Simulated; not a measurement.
# Electron bands of WSe₂

A single layer of WSe₂ with a hexagonal cell, 3.3 Å from its lowest to its highest nuclei; a = 3.270 Å in the plane. These bands were calculated with the PBEsol functional (a plane-wave cutoff of 1170 eV and 9 × 9 × 1 k-points). Zero is the top of the valence band.

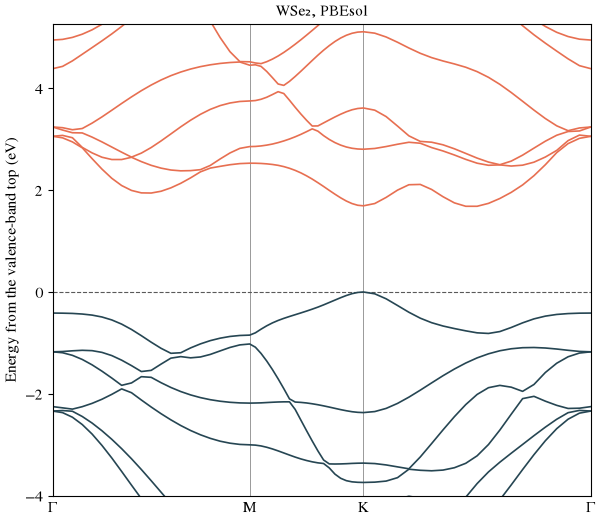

Along this path the valence-band top lies at K and the conduction-band bottom between K and Γ (about 45 % of the way from K). The gap is 1.68 eV, only 9 meV less than the smallest vertical one. Another minimum, at K, lies only 9 meV higher. Gaps from PBEsol tend to fall short of measured ones, often by a third or more. Spin–orbit coupling is left out.

| point | highest filled (eV) | lowest empty (eV) | difference (eV) |
| --- | --- | --- | --- |
| Γ | −0.41 | 3.06 | 3.47 |
| M | −0.85 | 2.53 | 3.38 |
| K | 0.00 | 1.69 | 1.69 |

The run (SCF, optical response and bands, PBEsol, WSe2, 3 atoms, k-mesh 9×9×1, cutoff 1170.1 eV, dense mesh 21×21×1) took 2.4 min on 4 threads of AMD EPYC 7R43 (Zen 3), shared host.
